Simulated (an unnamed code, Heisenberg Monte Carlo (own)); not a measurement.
## VF3: the spin model worked by hand

Task: from a short table of exchange couplings for VF3, derive the molecular field and what follows from it.

Method: PBEsol with U = 3.2 eV on V d; plane-wave spin-polarised DFT, collinear, default PAW files, exchange couplings from one run's states, in the unnamed code.

In doubt: couplings from runs with rigid moments are approximate, which bears on exchange couplings and what follows from them.

## Step 1: Set-up

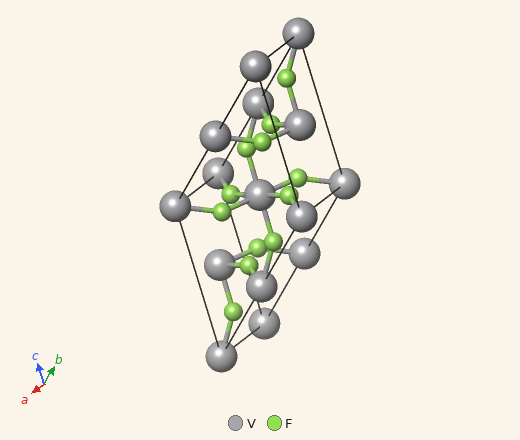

The cell as given, slightly off an axis (vanadium grey, fluorine green). Bonds to atoms that aren't drawn are left out. Some periodic images of atoms are drawn too.

## Step 2: What the run gave

input.yaml reads:

```yaml
crystal:
  lattice:
    - [2.584, 1.4918730956, 4.4793333333]
    - [-5.168, 2.9837461912, 8.9586666666]
    - [-2.584, -1.4918730956, 8.9586666666]
  atoms:
    - { symbol: V, position: [0.0, 0.0, 0.0], spin: 1.5 }
    - { symbol: V, position: [0.0, 0.5, 0.0], spin: -1.5 }
    - { symbol: V, position: [0.5, 0.0, 0.5], spin: -1.5 }
    - { symbol: V, position: [0.5, 0.5, 0.5], spin: 1.5 }
    - { symbol: F, position: [0.6501, 0.29995, 0.25] }
    - { symbol: F, position: [0.6501, 0.79995, 0.25] }
    - { symbol: F, position: [0.25, 0.9001, 0.8499] }
    - { symbol: F, position: [0.25, 0.4001, 0.8499] }
    - { symbol: F, position: [0.8499, 0.79995, 0.6501] }
    - { symbol: F, position: [0.8499, 0.29995, 0.6501] }
    - { symbol: F, position: [0.3499, 0.70005, 0.75] }
    - { symbol: F, position: [0.3499, 0.20005, 0.75] }
    - { symbol: F, position: [0.75, 0.0999, 0.1501] }
    - { symbol: F, position: [0.75, 0.5999, 0.1501] }
    - { symbol: F, position: [0.1501, 0.20005, 0.3499] }
    - { symbol: F, position: [0.1501, 0.70005, 0.3499] }
magnetization:
  spin_polarized: true
kpoints:
  mp_grid: { grid: [6, 3, 6] }
  band_path:
    path:
      - [0.0, 0.0, 0.0]
      - [0.0, 0.5, 0.0]
      - [0.5, 1.0, 0.5]
      - [0.5, 0.5, 0.5]
      - [0.0, 0.0, 0.0]
      - [0.5, 1.0, 1.0]
      - [0.5, 1.5, 1.0]
    npoints: 11
hamiltonian:
  xc: pbesol
  hubbard:
    sites: [{ species: V, l: d, u_eff: 3.2, starting_ns: occupation_matrices }]
    projectors: ortho-atomic
scf:
  occupations: { method: fermi_dirac, width: 0.02 }
  lower_state_search: "off"
output:
  write_bands: true
  eigenstates:
    nscf_kmesh: { grid: [8, 4, 8] }
    top_band: c102
    exchange_couplings: { magnetic: [{ species: V }], moments: rigid }
checkpoint:
  read: ground.run
```

Command:

```console
$ dft run input.yaml --threads 4 --pin off --max-ram 8192MiB --backend cpu --events-out ev --progress --plain --runs-dir out
```

Numbers of over 12 decimals in the logs are rounded to 6 here.

What it wrote:

```text
[...]
k-point 0 ↑: bands = [... 64 lower, 3.0629, 3.3723, 4.2617, 4.2938, 6.0121, 6.7506, 7.2791, 7.2958, ... 15 higher]
  k-point 1 ↑: bands = [... 64 lower, 3.2319, 3.4710, 4.2261, 4.2707, 6.0743, 6.7029, 7.3308, 7.4363, ... 15 higher]
  k-point 2 ↑: bands = [... 64 lower, 3.5773, 3.6808, 4.1072, 4.1578, 6.2253, 6.5755, 7.4594, 7.7855, ... 15 higher]
  k-point 39 ↓: bands = [... 64 lower, 3.7617, 3.7617, 3.9948, 3.9948, 6.4520, 6.4520, 7.5861, 7.5861, ... 15 higher]
Occupation matrices written to <dir>
[key lines of the parts left out:]
SCF converged after 12 iterations
Magnetization: 0.0000 μB (68.0000 up, 68.0000 down)
Free energy (F): -21151.290756 eV
Fermi energy:    5.173342 eV
```

The job ended after 4.1 min (4 threads of Arm Neoverse V1, shared host; peak memory 4 GiB).

This run about the antiferromagnetic state, at rigid moments, gave the couplings below. The convention is E = −Σ J_ij e_i·e_j over ordered pairs of unit vectors, so every pair counts twice and J > 0 favours parallel moments. The V atoms that carry the moments see the same couplings, so one of them stands for all; s is +1 for neighbours whose moment is parallel in this state and −1 for opposed ones.

```csv
distance (Å),neighbours z,s,J (meV)
3.73,2,-1,-0.544
3.73,4,+1,0.255
5.17,2,+1,-0.0149
5.17,4,-1,-0.0255
5.38,2,+1,-0.00393
5.38,4,-1,-0.0106
```

Shells beyond 5.38 Å are left out: from this cut on the running sum stays, over the next shells, within 2.5 % of the sum out to 10.8 Å, so closeness to the program's value is partly built in; the exercise shows the formula.

## Step 3: The molecular field

Replace the neighbours of one spin by their thermal mean, ⟨e_j⟩ = s_j m ẑ. Since each pair enters the energy twice, the spin feels E = −h e_z with h = 2 J₀ m and J₀ = Σ z s J. A classical unit vector in this field has m = L(h/k_BT), and the Langevin function starts as L(x) ≈ x/3. A solution with m ≠ 0 first appears where 2 J₀/(3 k_BT) = 1.

| distance (Å) | z × s × J | term (meV) | running J₀ (meV) | 2 J₀/3k_B (K) |
| --- | --- | --- | --- | --- |
| 3.73 | 2 × (-1) × (-0.544) | 1.09 | 1.09 | 8.42 |
| 3.73 | 4 × (+1) × (0.255) | 1.02 | 2.11 | 16.3 |
| 5.17 | 2 × (+1) × (-0.0149) | -0.0298 | 2.08 | 16.1 |
| 5.17 | 4 × (-1) × (-0.0255) | 0.102 | 2.18 | 16.9 |
| 5.38 | 2 × (+1) × (-0.00393) | -0.00786 | 2.17 | 16.8 |
| 5.38 | 4 × (-1) × (-0.0106) | 0.0424 | 2.21 | 17.1 |

With k_B = 0.08617 meV/K: T = 2 × 2.215 / (3 × 0.08617) = 17.1 K. The program, summing all shells, gives 17.5 K.

## Step 4: Energies of other orders

The energy of a collinear order is −Σ z s J a spin, with the signs s of that order. Summed by program over every pair out to 10.8 Å, against the free energies of self-consistent runs at a smearing of 0.02 eV (meV a magnetic atom, above «antiferro q=(0,1/2,1/2) +−−+»; q in fractions of the reciprocal vectors of the smallest cell):

| typed order | from the couplings | self-consistent | largest moment (μB) |
| --- | --- | --- | --- |
| antiferro q=(0,1/2,1/2) +−+− | 4.23 | 0.193 | 1.52 |
| antiferro +− | 2.34 | 0.260 | 1.51 |
| ferro ++ | 2.46 | 0.820 | 1.53 |
| antiferro q=(0,0,1/2) +−+− | 2.27 | 1.03 | 1.52 |
| antiferro q=(1/2,1/2,1/2) +−+− | 2.37 | 1.18 | 1.52 |

## Step 5: Outcome

| Quantity | Value |
| --- | --- |
| J₀ from the table | 2.21 meV |
| mean-field temperature by hand | 17.1 K |
| mean-field temperature of the program | 17.5 K |

What this shows: The table gives J₀ = 2.21 meV and a mean-field temperature of 17.1 K, 2.0 % from the program's value. Summed by distance, the neighbours at 3.73 Å support the order most, with 2.11 meV. The couplings miss the energies of the other orders by up to 2095 %; leaving out the last 1 Å of pairs moves the sums by under 0.01 meV. Fluctuations lower the estimate: 11.4 K by Tyablikov, 11.9 K by Monte Carlo (own code), smoothed heat-capacity peak and 13.0 K by its susceptibility peak, against 17.5 K in mean field.

Caveats: This exercise is set only for crystals whose listed pairs give the program's mean-field value within 4 %, so that agreement is no test of the method. Temperatures are for classical spins of fixed length. Couplings at rigid moments can miss size and sign. The cell is a database entry; whether it is the phase that this substance takes at low temperature was not checked, so the results belong to this structure alone. The program's own search for lower states was off in the run that this rests on.

[Logs and program files are shortened in this print: banners, set-up blocks, solver, clock and traceback lines can be left out without a mark of their own.]

[Logs are printed without paths, hosts, clocks, repeated set-up lines and the standing remarks that a program may print on its own settings, such as how far it seeks lower states.]

[Hosts, paths, dates, database ids (printed as entryN), source tags and the programs' standing remarks are cut or masked in the printed files.]

[Where a cell is said to come from a database of computed structures, the database is the Materials Project.]
